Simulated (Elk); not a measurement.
# A series of single points on Ge

System: Ge (I4₁/amd, 2 atoms in the cell).
Method: Kohn-Sham DFT of a periodic cell, PBEsol, APW+lo converged, no spin polarisation (Elk 11.2.3 (patched build)).

The 6 runs differ only in the geometry, by an even scaling of the cell at fixed fractional positions. The structure derives from a Materials Project entry.

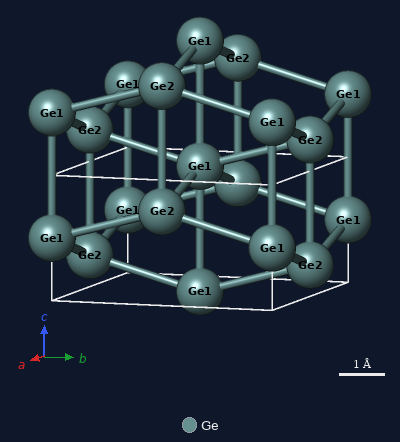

Figure 1. The structure of run 4 (ball-and-stick view of the cell 2 times as large as that of the calculation, set on its symmetry axes, repeated 1 × 1 × 2, seen slightly off an axis; atoms are numbered from 1 in the order of the input). An atom can appear more than once, as a periodic image.

## Input of run 4
```
tasks
  0

xctype
  22

rgkmax
  10.0

gmaxvr
  20.0

lmaxapw
  10

lmaxo
  10

nrmtscf
  1.5

nxlo
  2

lorbcnd
  .true.

nempty
  8

epspot
  1e-06

epsengy
  1e-05

maxscl
  120

stype
  3

swidth
  0.001837466

tforce
  .true.

sppath
  './'

avec
  -4.89730049463 4.89730049463 2.65821594792
  4.89730049463 -4.89730049463 2.65821594792
  4.89730049463 4.89730049463 -2.65821594792

atoms
  1
  'Ge.in'
  2
  0.5000000000 0.5000000000 0.0000000000   0.000 0.000 0.000
  0.2500000000 0.7500000000 0.5000000000   0.000 0.000 0.000

ngridk
  11 11 11
```

Command:
```bash
OMP_NUM_THREADS=2 elk
```

Run 2 has the same physical settings and fractional positions; its lattice vectors (Å) are:
```
  -2.539695    2.539695    1.378526
   2.539695   -2.539695    1.378526
   2.539695    2.539695   -1.378526
```

## Results, with one run withheld

```csv
run,volume per atom (Å³),"free energy per atom, from the lowest run given (meV)"
1,17.413,13.20
2,17.783,?
3,18.154,0.00
4,18.895,2.51
5,19.265,8.70
6,19.636,17.73
```

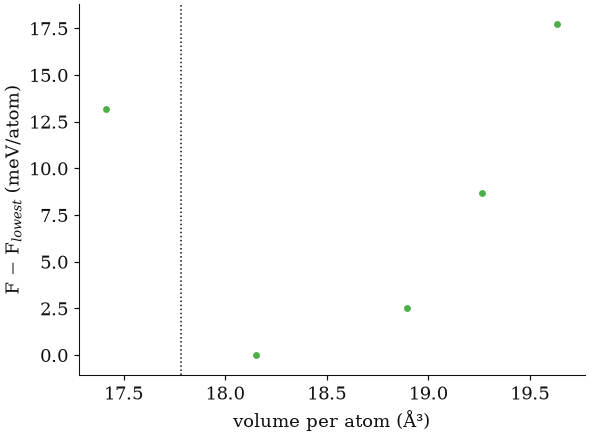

Figure 2. Free energy per atom of the runs given; the dotted line marks run 2.

What should run 2 give?

A cubic polynomial in V^(−2/3) (the Birch–Murnaghan form), fitted to the 5 runs given, misses them by at most 0.01 meV per atom. With x = V^(−2/3) − 0.14223 Å⁻², it reads F = 0.097098 − 1288.1 x + 4.9001e+05 x² + 5.2642e+05 x³ (meV per atom). At run 2 it gives 4.43 meV per atom, and the run itself gives 4.42. The fit has its minimum at 18.388 Å³ per atom, where V d²F/dV² gives 78.5 GPa. Cell shape and fractional positions are held, so this is the stiffness under even scaling; the relaxed bulk modulus wasn't computed.

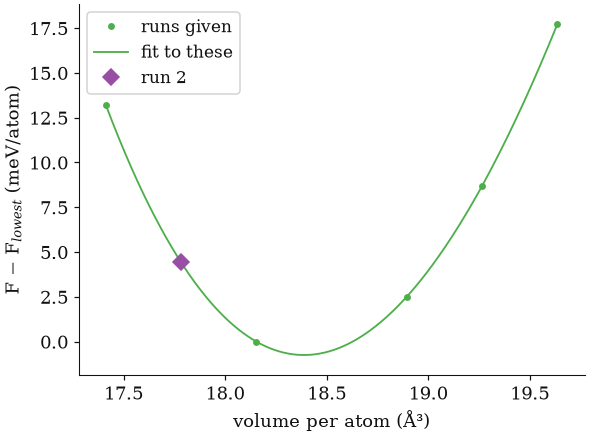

Figure 3. The fit and the withheld run.

## End of the output (run 2)
```
[...]

Charges :
 core                        :    36.00000000
 valence                     :    28.00000000
 interstitial                :    3.149913848
 muffin-tins (core leakage)
  species : 1 (Ge)
   atom 1                    :    30.42504308     (  0.4244795327E-03)
   atom 2                    :    30.42504308     (  0.4244795327E-03)
 total in muffin-tins        :    60.85008615
 total calculated charge     :    63.99915101
 total charge                :    64.00000000
 error                       :   0.8489937010E-03

┌──────────────────────────────┐
│ Self-consistent loop stopped │
└──────────────────────────────┘

Warning : core states of species 1 leak from the muffin-tin :   0.4244795327E-03

Wrote STATE.OUT

Warning : forces can be off the total's slope at a low rgkmax or by a GGA

Forces :
 species :    1 (Ge)
  atom :    1
   Hellmann-Feynman          :    -0.00000000    0.00000000    0.00000000
   IBS                       :     0.00000000   -0.00000000   -0.00000000
   total force               :     0.00000000    0.00000000   -0.00000000
   total magnitude           :     0.00000000
  atom :    2
   Hellmann-Feynman          :     0.00000000    0.00000000    0.00000000
   IBS                       :    -0.00000000   -0.00000000   -0.00000000
   total force               :    -0.00000000   -0.00000000    0.00000000
   total magnitude           :     0.00000000
```

Warnings of the run: core states of species 1 leak from the muffin-tin; forces can be off the total's slope: 2 to 8 per cent in diamond at rgkmax 7 and under, 4e-4 Ha/bohr in iron by PBE: check them with a larger rgkmax.

Time and hardware: 6 timed runs behind this (PBEsol equation of state; inputs of 2 atoms) needed 2.2 to 2.5 min of wall time each (median 2.4 min), on 2 threads of Arm Neoverse V2. The hosts were shared with other jobs.
